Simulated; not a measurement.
## Single-point calculation of Mo11Te24 (charge −2) (part 1 of 2)

The run: single-point calculation of Mo11Te24 (defect cell, 35 atoms in the cell, total charge −2). Method and program: DFT PBE, scalar-relativistic, plane waves, PAW, spin-polarised.

The structure derives from an entry of the Crystallography Open Database. Figures and captions count atoms from 1; the log counts them from 0 in places.

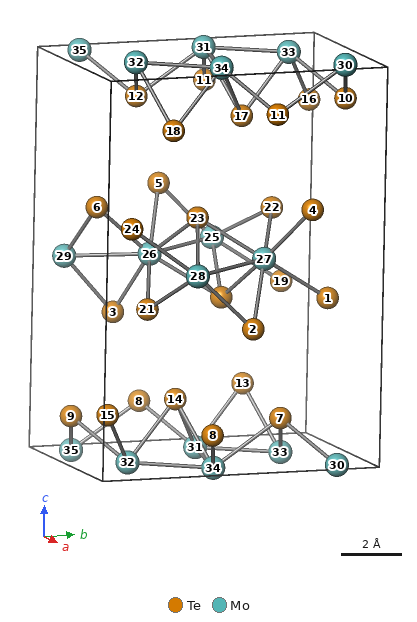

Fig. 1: The input geometry (ball-and-stick view of the cell of the calculation, seen slightly off an axis; atoms are numbered from 1 in the order of the input). An atom can appear more than once, as a periodic image.

Results in brief

- outcome: converged
- electrons treated: 540
- free energy: −222018.5678 eV
- Fermi energy: 12.230 eV
- gap on the k-point mesh: none (metallic)
- net moment of the cell: 0.36 μB
- integrated absolute moment: 0.46 μB
- largest force (length of the vector): 0.330 eV/Å
- hardware: 8 threads of Arm Neoverse N1, 98 GiB of memory available, shared host
- wall time: 2.7 min (CPU time 20 min)
- peak memory: 4.5 GiB

Notes

The cell is charged and computed with a neutralising background, so its energy and pressure depend on the cell and aren't those of a real crystal. The k-point mesh is coarse for a cell of this size, so the results may not be converged.

Input
```yaml
crystal:
  lattice:
    - [-6.33, 3.469, 0.0]
    - [-6.33, -6.938, 0.0]
    - [-0.946795, 0.0, 13.827624]
  atoms:
    - { symbol: Te, position: [0.5772712813, 0.9136873785, 0.389565813], spin: 0.2 }
    - { symbol: Te, position: [0.8994062413, 0.5604469911, 0.3517463555] }
    - { symbol: Te, position: [0.2004780704, 0.2386788592, 0.3459934294] }
    - { symbol: Te, position: [0.8152158502, 0.7887145879, 0.6347420918], spin: 0.2 }
    - { symbol: Te, position: [0.1003833116, 0.4210794938, 0.6529479901] }
    - { symbol: Te, position: [0.4409963535, 0.1077376817, 0.6333058764], spin: 0.2 }
    - { symbol: Te, position: [0.6876437841, 0.7220184564, 0.1057626095] }
    - { symbol: Te, position: [0.0228794524, 0.3877438166, 0.103200438] }
    - { symbol: Te, position: [0.3571250036, 0.0528858802, 0.1057601186] }
    - { symbol: Te, position: [0.6415026629, 0.9456829787, 0.8933093339] }
    - { symbol: Te, position: [0.9724987634, 0.6133143866, 0.8929899452] }
    - { symbol: Te, position: [0.3104941912, 0.2772911362, 0.8936132479] }
    - { symbol: Te, position: [0.186292264, 0.7174396411, 0.1492920527] }
    - { symbol: Te, position: [0.5195421702, 0.3854682266, 0.1505094429] }
    - { symbol: Te, position: [0.8558509575, 0.051439354, 0.1513434944] }
    - { symbol: Te, position: [0.1462410565, 0.9469978674, 0.8470045367] }
    - { symbol: Te, position: [0.4787585808, 0.615462221, 0.8469618147] }
    - { symbol: Te, position: [0.8088333114, 0.2814702036, 0.8496978064] }
    - { symbol: Te, position: [0.0693377207, 0.880526298, 0.389347499], spin: 0.2 }
    - { symbol: Te, position: [0.4015447352, 0.5758712809, 0.3880379816] }
    - { symbol: Te, position: [0.6836511851, 0.2338312942, 0.3940609196], spin: 0.2 }
    - { symbol: Te, position: [0.3148194338, 0.7753331518, 0.5978616264] }
    - { symbol: Te, position: [0.606951447, 0.4287913879, 0.6100972094] }
    - { symbol: Te, position: [0.9375447099, 0.1037493413, 0.6210596506], spin: 0.2 }
    - { symbol: Mo, position: [0.0659100523, 0.6276010387, 0.5073963494] }
    - { symbol: Mo, position: [0.3441142384, 0.3285129067, 0.500575426] }
    - { symbol: Mo, position: [0.6743114268, 0.6547281989, 0.504923301] }
    - { symbol: Mo, position: [0.9451693606, 0.3433908463, 0.4956370478] }
    - { symbol: Mo, position: [0.2341893862, 0.0492475169, 0.4958414476] }
    - { symbol: Mo, position: [0.9631963447, 0.8562896261, 0.0078501772] }
    - { symbol: Mo, position: [0.2965101591, 0.5211751383, 0.0063014569] }
    - { symbol: Mo, position: [0.6319532091, 0.1872435008, 0.0089304572] }
    - { symbol: Mo, position: [0.3668254953, 0.810790658, 0.9900071284] }
    - { symbol: Mo, position: [0.6989626936, 0.4798138448, 0.9910041863] }
    - { symbol: Mo, position: [0.0359139296, 0.1422208857, 0.9899185606] }
magnetization:
  spin_polarized: true
total_charge: -2
basis:
  ecutwfc: 420
  fft_grid_basis: typed
kpoints:
  mp_grid: { grid: [2, 1, 1] }
hamiltonian:
  xc: pbe
  pseudopotentials: { kind: paw }
scf:
  occupations: { method: gaussian, width: 0.05 }
output:
  forces: true
  stress: false
  eigenvalues: true
  bader: true
  write_density: true
  volumetric_format: npy
  populations: true
```

Launched with:
```bash
dft run input.yaml --threads 8 --pin off --max-ram 16384MiB --backend cpu --events-out ev --progress --plain --runs-dir out
```

What the program printed
```
Engine: dft, aarch64-unknown-linux-gnu
Pseudopotentials: kind: paw
Pseudopotential: Te, paw, valence charge 16, recommended cutoff 420 eV (normal), Te.paw
Pseudopotential: Mo, paw, valence charge 14, recommended cutoff 420 eV (normal), Mo.paw
Functional definition: PBE
  parameter kappa = 0.804
  parameter beta = 0.06672455060314922
  exchange = pbe_x(kappa = kappa, mu = beta*pi^2/3)
  correlation = pbe_c(beta = beta)
Crystal: 35 atoms, lattice volume = 910.913 Å³
Basis set: ecut = 420 eV, 17775 PW (Γ), exchange–correlation on 100×128×192 points (8 copies of the dense FFT grid, shifted against one another)
Bands: 325, of which v1, the nominal top of the filled ones, is band 270 counted from 1 (269 counted from 0)
Symmetry: 1 space group operations
Space group: P1 (ITA 1), of the structure as read, at distance tolerance 9.7e-5 Å
Magnetic group: BNS 1.1 (UNI 1), of the structure as read, at distance tolerance 9.7e-5 Å
k-points: 2
Non-local potential: Te, projectors of the file, l = 0: 2, l = 1: 2, l = 2: 2, l = 3: 2
Non-local potential: Mo, projectors of the file, l = 0: 3, l = 1: 2, l = 2: 2, l = 3: 1
PAW form: soft (Blöchl's): semilocal exchange-correlation on the pseudo side does not see the compensation charge
PAW one-centre angular grid: Te, 590 points (default); XC on 64 Gauss nodes
PAW one-centre angular grid: Mo, 590 points (default); XC on 64 Gauss nodes
Initial density: superposition of atomic densities (chi_scale 0.1, normalization cell)
Starting moments: Σ|m| = 1.2 μB on 6 of 35 sites
Initial wavefunctions: pseudopotential atomic-orbital guess
Functional: x = pbe(κ = 0.804, μ = 0.2195149727645171), c = pbe(β = 0.06672455060314922)
SCF iter   1: F=—  HF=-222026.264589 eV  |F-HF|=—  |Δ(HF+E_count)|=         —  Δρ=2.57e-2 (↑2.55e-2 ↓2.57e-2)  dr2=3.01e1  dr2_m=1.34e-2  M=0.296 μB ∫|m|=0.342 μB  β_m=0.30  ethr=3.10e-3  ⟨swp⟩=6.0  Hψ=4643  notcnv=0  defer=14
Mixer restart at iter 1: flushing history
preconditioner: auto → Kerker (q_TF=auto, 2.501 Å⁻¹)  [metal: Δε(μ)=0.006 eV  Ē_g=7.563 eV  σ=0.050 eV  W_gap=0.07  n_scr=236 (ndim 8)  ℏωp=17.9 eV  f_vac=0.014  D(μ)=18.58/eV (n_scr^D=104)]
spin=Collinear: Kerker preconditioning applied to the charge; magnetization (m = ρ↑ − ρ↓) channel mixes plain (no charge-response kernel on spin).
SCF iter   2: F=—  HF=-222021.900992 eV  |F-HF|=—  |Δ(HF+E_count)|=    4.36e0  Δρ=1.60e-2 (↑1.59e-2 ↓1.60e-2)  dr2=1.23e1  dr2_m=7.38e-3  M=0.269 μB ∫|m|=0.309 μB  β_m=0.50  ethr=3.10e-3  ⟨swp⟩=2.0  Hψ=1596  notcnv=0  defer=192
SCF iter   3: F=—  HF=-222019.314764 eV  |F-HF|=—  |Δ(HF+E_count)|=    2.59e0  Δρ=6.34e-3 (↑6.32e-3 ↓6.34e-3)  dr2=4.19e0  dr2_m=1.15e-3  M=0.184 μB ∫|m|=0.212 μB  β_m=0.75  ethr=2.28e-3  ⟨swp⟩=2.0  Hψ=1600  notcnv=0  defer=192
SCF iter   4: F=—  HF=-222019.005002 eV  |F-HF|=—  |Δ(HF+E_count)|=   3.10e-1  Δρ=7.48e-3 (↑7.48e-3 ↓7.30e-3)  dr2=6.07e0  dr2_m=2.23e-4  M=0.122 μB ∫|m|=0.135 μB  β_m=0.55  ethr=7.76e-4  ⟨swp⟩=2.5  Hψ=2246  notcnv=0  defer=192
SCF iter   5: F=—  HF=-222018.587908 eV  |F-HF|=—  |Δ(HF+E_count)|=   4.17e-1  Δρ=1.41e-3 (↑1.41e-3 ↓1.41e-3)  dr2=2.35e-1  dr2_m=3.16e-5  M=0.111 μB ∫|m|=0.129 μB  β_m=0.75  ethr=7.76e-4  ⟨swp⟩=2.0  Hψ=1442  notcnv=0  defer=194
SCF iter   6: F=—  HF=-222018.578753 eV  |F-HF|=—  |Δ(HF+E_count)|=   9.15e-3  Δρ=1.14e-3 (↑1.14e-3 ↓1.12e-3)  dr2=1.54e-1  dr2_m=1.27e-5  M=0.110 μB ∫|m|=0.127 μB  β_m=0.75  ethr=4.34e-5  ⟨swp⟩=2.8  Hψ=1623  notcnv=0  defer=194
SCF iter   7: F=—  HF=-222018.572768 eV  |F-HF|=—  |Δ(HF+E_count)|=   5.98e-3  Δρ=9.32e-4 (↑9.32e-4 ↓9.19e-4)  dr2=1.10e-1  dr2_m=6.22e-6  M=0.110 μB ∫|m|=0.128 μB  β_m=0.66  ethr=2.86e-5  ⟨swp⟩=2.0  Hψ=1474  notcnv=0  defer=194
SCF iter   8: F=—  HF=-222018.566246 eV  |F-HF|=—  |Δ(HF+E_count)|=   6.52e-3  Δρ=3.09e-4 (↑3.09e-4 ↓3.08e-4)  dr2=1.38e-2  dr2_m=8.60e-6  M=0.114 μB ∫|m|=0.133 μB  β_m=0.65  ethr=2.04e-5  ⟨swp⟩=2.0  Hψ=1365  notcnv=0  defer=194
SCF iter   9: F=—  HF=-222018.566668 eV  |F-HF|=—  |Δ(HF+E_count)|=   4.22e-4  Δρ=1.86e-4 (↑1.83e-4 ↓1.86e-4)  dr2=2.40e-3  dr2_m=7.31e-6  M=0.117 μB ∫|m|=0.139 μB  β_m=0.79  ethr=2.55e-6  ⟨swp⟩=1.5  Hψ=1302  notcnv=0  defer=194
SCF iter  10: F=—  HF=-222018.567406 eV  |F-HF|=—  |Δ(HF+E_count)|=   7.37e-4  Δρ=1.17e-4 (↑1.17e-4 ↓1.10e-4)  dr2=1.28e-3  dr2_m=6.39e-6  M=0.124 μB ∫|m|=0.149 μB  β_m=0.81  ethr=4.45e-7  ⟨swp⟩=2.0  Hψ=1745  notcnv=0  defer=194
SCF iter  11: F=—  HF=-222018.567457 eV  |F-HF|=—  |Δ(HF+E_count)|=   5.11e-5  Δρ=7.80e-5 (↑7.80e-5 ↓7.06e-5)  dr2=5.38e-4  dr2_m=6.76e-6  M=0.130 μB ∫|m|=0.158 μB  β_m=0.80  ethr=2.37e-7  ⟨swp⟩=2.0  Hψ=1439  notcnv=0  defer=194
SCF iter  12: F=—  HF=-222018.567455 eV  |F-HF|=—  |Δ(HF+E_count)|=   1.17e-6  Δρ=5.61e-5 (↑5.13e-5 ↓5.61e-5)  dr2=2.37e-4  dr2_m=7.21e-6  M=0.139 μB ∫|m|=0.170 μB  β_m=0.74  ethr=9.96e-8  ⟨swp⟩=2.0  Hψ=1755  notcnv=0  defer=194
SCF iter  13: F=—  HF=-222018.567484 eV  |F-HF|=—  |Δ(HF+E_count)|=   2.81e-5  Δρ=5.67e-5 (↑2.88e-5 ↓5.67e-5)  dr2=1.33e-4  dr2_m=7.30e-6  M=0.148 μB ∫|m|=0.181 μB  β_m=0.76  ethr=4.38e-8  ⟨swp⟩=1.5  Hψ=1307  notcnv=0  defer=194
SCF iter  14: F=—  HF=-222018.567499 eV  |F-HF|=—  |Δ(HF+E_count)|=   1.52e-5  Δρ=5.87e-5 (↑5.87e-5 ↓2.49e-5)  dr2=1.11e-4  dr2_m=8.57e-6  M=0.155 μB ∫|m|=0.190 μB  β_m=0.70  ethr=2.46e-8  ⟨swp⟩=2.0  Hψ=1776  notcnv=0  defer=194
SCF iter  15: F=—  HF=-222018.567515 eV  |F-HF|=—  |Δ(HF+E_count)|=   1.64e-5  Δρ=4.19e-5 (↑3.69e-5 ↓4.19e-5)  dr2=5.93e-5  dr2_m=8.90e-6  M=0.167 μB ∫|m|=0.205 μB  β_m=0.72  ethr=2.06e-8  ⟨swp⟩=2.0  Hψ=1639  notcnv=0  defer=194
SCF iter  16: F=—  HF=-222018.567538 eV  |F-HF|=—  |Δ(HF+E_count)|=   2.27e-5  Δρ=4.89e-5 (↑4.89e-5 ↓3.58e-5)  dr2=6.33e-5  dr2_m=1.00e-5  M=0.181 μB ∫|m|=0.222 μB  β_m=0.72  ethr=1.10e-8  ⟨swp⟩=2.0  Hψ=2352  notcnv=0  defer=194
SCF iter  17: F=—  HF=-222018.567564 eV  |F-HF|=—  |Δ(HF+E_count)|=   2.63e-5  Δρ=4.45e-5 (↑4.45e-5 ↓3.42e-5)  dr2=3.30e-5  dr2_m=1.07e-5  M=0.199 μB ∫|m|=0.246 μB  β_m=0.86  ethr=1.10e-8  ⟨swp⟩=2.0  Hψ=2352  notcnv=0  defer=194
SCF iter  18: F=—  HF=-222018.567599 eV  |F-HF|=—  |Δ(HF+E_count)|=   3.44e-5  Δρ=3.85e-5 (↑3.73e-5 ↓3.85e-5)  dr2=2.10e-5  dr2_m=1.09e-5  M=0.220 μB ∫|m|=0.273 μB  β_m=0.93  ethr=6.11e-9  ⟨swp⟩=2.0  Hψ=2359  notcnv=0  defer=194
SCF iter  19: F=—  HF=-222018.567605 eV  |F-HF|=—  |Δ(HF+E_count)|=   6.48e-6  Δρ=3.78e-5 (↑3.78e-5 ↓3.59e-5)  dr2=8.24e-6  dr2_m=1.09e-5  M=0.224 μB ∫|m|=0.278 μB  β_m=0.96  ethr=3.90e-9  ⟨swp⟩=2.0  Hψ=1359  notcnv=0  defer=194
SCF iter  20: F=—  HF=-222018.567623 eV  |F-HF|=—  |Δ(HF+E_count)|=   1.79e-5  Δρ=3.88e-5 (↑3.42e-5 ↓3.88e-5)  dr2=1.01e-5  dr2_m=1.05e-5  M=0.235 μB ∫|m|=0.291 μB  β_m=0.72  ethr=1.53e-9  ⟨swp⟩=2.0  Hψ=2359  notcnv=0  defer=194
SCF iter  21: F=—  HF=-222018.567656 eV  |F-HF|=—  |Δ(HF+E_count)|=   3.32e-5  Δρ=3.56e-5 (↑3.56e-5 ↓3.35e-5)  dr2=4.27e-6  dr2_m=9.65e-6  M=0.255 μB ∫|m|=0.317 μB  β_m=0.99  ethr=1.53e-9  ⟨swp⟩=2.5  Hψ=2365  notcnv=0  defer=194
SCF iter  22: F=—  HF=-222018.567695 eV  |F-HF|=—  |Δ(HF+E_count)|=   3.84e-5  Δρ=3.76e-5 (↑3.76e-5 ↓2.52e-5)  dr2=8.90e-6  dr2_m=8.01e-6  M=0.278 μB ∫|m|=0.349 μB  β_m=0.12  ethr=7.91e-10  ⟨swp⟩=3.0  Hψ=2858  notcnv=0  defer=194
SCF iter  23: F=—  HF=-222018.567707 eV  |F-HF|=—  |Δ(HF+E_count)|=   1.20e-5  Δρ=3.21e-5 (↑3.21e-5 ↓2.65e-5)  dr2=2.63e-6  dr2_m=7.05e-6  M=0.287 μB ∫|m|=0.359 μB  β_m=0.40  ethr=7.91e-10  ⟨swp⟩=2.0  Hψ=2360  notcnv=0  defer=194
SCF iter  24: F=—  HF=-222018.567747 eV  |F-HF|=—  |Δ(HF+E_count)|=   3.98e-5  Δρ=2.29e-5 (↑2.29e-5 ↓1.84e-5)  dr2=2.41e-6  dr2_m=3.48e-6  M=0.316 μB ∫|m|=0.400 μB  β_m=0.77  ethr=4.88e-10  ⟨swp⟩=3.0  Hψ=3438  notcnv=0  defer=194
SCF iter  25: F=—  HF=-222018.567767 eV  |F-HF|=—  |Δ(HF+E_count)|=   2.01e-5  Δρ=1.65e-5 (↑9.26e-6 ↓1.65e-5)  dr2=8.48e-6  dr2_m=1.06e-6  M=0.372 μB ∫|m|=0.480 μB  β_m=0.91  ethr=4.46e-10  ⟨swp⟩=4.0  Hψ=3490  notcnv=0  defer=194
SCF iter  26: F=—  HF=-222018.567771 eV  |F-HF|=—  |Δ(HF+E_count)|=   4.02e-6  Δρ=8.11e-6 (↑6.39e-6 ↓8.11e-6)  dr2=3.55e-6  dr2_m=2.74e-7  M=0.364 μB ∫|m|=0.468 μB  β_m=0.92  ethr=4.46e-10  ⟨swp⟩=2.2  Hψ=2362  notcnv=0  defer=194
SCF iter  27: F=—  HF=-222018.567772 eV  |F-HF|=—  |Δ(HF+E_count)|=   1.12e-6  Δρ=4.95e-6 (↑4.95e-6 ↓3.31e-6)  dr2=1.57e-6  dr2_m=4.21e-8  M=0.353 μB ∫|m|=0.454 μB  β_m=0.81  ethr=4.46e-10  ⟨swp⟩=2.5  Hψ=2368  notcnv=0  defer=194
SCF iter  28: F=—  HF=-222018.567772 eV  |F-HF|=—  |Δ(HF+E_count)|=   6.88e-8  Δρ=3.16e-6 (↑3.16e-6 ↓2.82e-6)  dr2=9.27e-7  dr2_m=9.60e-9  M=0.354 μB ∫|m|=0.456 μB  β_m=0.64  ethr=2.90e-10  ⟨swp⟩=2.0  Hψ=1776  notcnv=0  defer=194
SCF iter  29: F=—  HF=-222018.567772 eV  |F-HF|=—  |Δ(HF+E_count)|=   2.79e-8  Δρ=9.67e-7 (↑7.54e-7 ↓9.67e-7)  dr2=7.75e-8  dr2_m=1.95e-9  M=0.355 μB ∫|m|=0.457 μB  β_m=0.82  ethr=1.72e-10  ⟨swp⟩=2.0  Hψ=2063  notcnv=0  defer=194
SCF iter  30: F=—  HF=-222018.567772 eV  |F-HF|=—  |Δ(HF+E_count)|=   4.28e-9  Δρ=9.32e-7 (↑5.50e-7 ↓9.32e-7)  dr2=4.14e-8  dr2_m=1.94e-9  M=0.354 μB ∫|m|=0.456 μB  β_m=0.86  ethr=1.44e-11  ⟨swp⟩=10.2  Hψ=7209  notcnv=0
SCF iter  31: F=—  HF=-222018.567772 eV  |F-HF|=—  |Δ(HF+E_count)|=   6.75e-9  Δρ=5.96e-7 (↑3.99e-7 ↓5.96e-7)  dr2=2.41e-8  dr2_m=5.73e-10  M=0.355 μB ∫|m|=0.458 μB  β_m=0.84  ethr=7.66e-12  ⟨swp⟩=4.0  Hψ=3547  notcnv=0
SCF iter  32: F=-222018.567772 eV  HF=-222018.567772 eV  |F-HF|=1.38e-8  |Δ(HF+E_count)|=   3.61e-9  Δρ=3.92e-7 (↑3.38e-7 ↓3.92e-7)  dr2=1.54e-8  dr2_m=6.33e-11  M=0.355 μB ∫|m|=0.457 μB  ethr=4.46e-12  ⟨swp⟩=3.0  Hψ=3440  notcnv=0
SCF 1 converged in 32 iterations: F = -222018.567772 eV  dr2 = 1.54e-8
  greatest PAW one-centre occupation: 0.998 electrons in one spin orbital (limit 2), on the Mo atom at site 26 (counted from 0), in its partial waves of l = 0
```

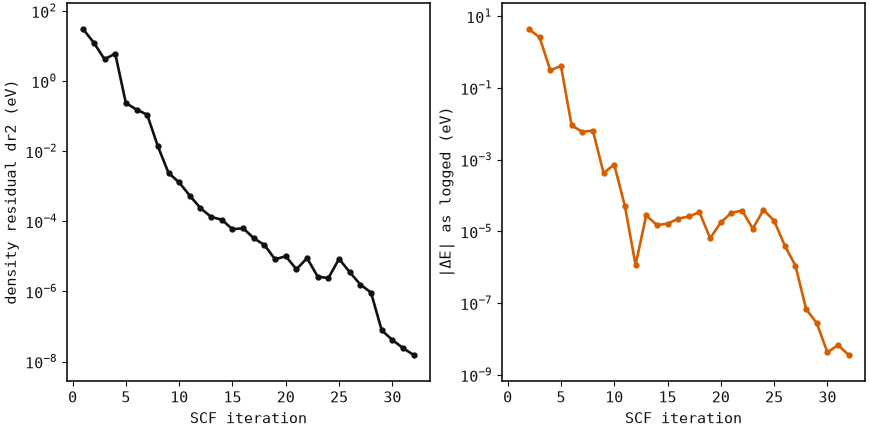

Fig. 2: Convergence of the self-consistent field: density residual dr2 and size of the energy change against the SCF iteration. The residual falls unevenly and jumps up by a factor of two or more 2 times on the way down.

```
SCF converged after 32 iterations
Magnetization: 0.3551 μB (270.1776 up, 269.8224 down)
Absolute magnetization: 0.4611 μB (∫|ρ↑−ρ↓|, with the PAW one-centre terms)
Spin contamination: 0.0095 ħ² per cell (⟨S²⟩ above its minimum at these occupations)
Per-site moments (μB) at R_I (Å): [(0.004065716923755548, 1.1618958210819577), (-0.0015521076831679446, 1.0923007225493573), (-0.0009343650865378516, 1.0955583632707904), (-0.003229204403735696, 1.0825509030828808), (0.00134358309159111, 1.1154984033150432), (0.0071719719036345145, 1.0901547200452637), (0.0025372108830372274, 1.1623977582231526), (0.003217519596059973, 1.1645992695959442), (0.0034127066177872516, 1.1664178124893556), (0.002770976964956604, 1.1643453075534829), (0.00385012307220304, 1.1664034372199013), (0.004888890886923849, 1.1592165539896417), (0.0003567322891222815, 1.1136274542737263), (0.0007435839316768877, 1.1196989737263383), (0.0006740936834978749, 1.1154329505182947), (0.0021470062801705256, 1.1132241084816734), (0.0018113929289181416, 1.116441192933175), (0.001604749955925725, 1.1145046132517058), (0.006118617278149641, 1.123739468660135), (0.003709058592704107, 1.157970648708917), (0.0042838774916251635, 1.1398325735743624), (0.003448093330119511, 1.1676666019799729), (0.003609529730303777, 1.0899097490264544), (-0.00025441023054619346, 1.0896692701394886), (-0.0075542688661100164, 1.110696634807239), (0.001262078400182573, 1.1085925549753899), (0.10995865422978801, 1.0825509030828808), (0.008770136829436866, 1.1195769988423885), (0.04120589658905531, 1.0896692701394886), (-0.002258325426121996, 1.1136274542737263), (0.016279528090764436, 1.1216217459716131), (0.002670241729791083, 1.1145046132517058), (0.005369189572762058, 1.1132241084816734), (0.004112625596848053, 1.116441192933175), (0.004371231617482666, 1.1152590324796217)]
Free energy (F): -222018.567772 eV
Harris-Foulkes:  -222018.567772 eV  (|F-HF|=1.38e-8)
Internal energy: -222018.541301 eV  (E = F + TS)
E sigma→0 (E₀):  -222018.554536 eV
Entropy (-TS):   -0.026471 eV (-0.756 meV/atom)
Fermi energy:    12.229923 eV
--- Per-component energies (eV) ---
  E_band       = -7016.615542
  E_kinetic    = 9231.370806
  E_local      = -44985.526866  (includes V_loc(G=0)·N_el)
  E_nonlocal   = -5860.056373
  E_hartree    = 25182.612623
  E_xc         = -5027.378029
  E_vxc        = -5053.427288  (∫ρ·V_xc dr)
  E_paw        = -147120.060788  (= ΣΔE_a)
  E_vpaw       = -10714.194316  (= ΣTr[D̂ρ^β])
  E_aug_tail   = -0.003955  (compensation charges beyond the density's cutoff)
  E_ewald      = -53439.498721
  E_smearing   = -0.026471  (= −TS)
  E_closure    = -0.000000  (closes the sum)
  E_deformation_potential = -34.971726  (in the stress; not in F)
  Σ components = -222018.567772   (vs F -222018.567772, Δ=0.00e0)
```
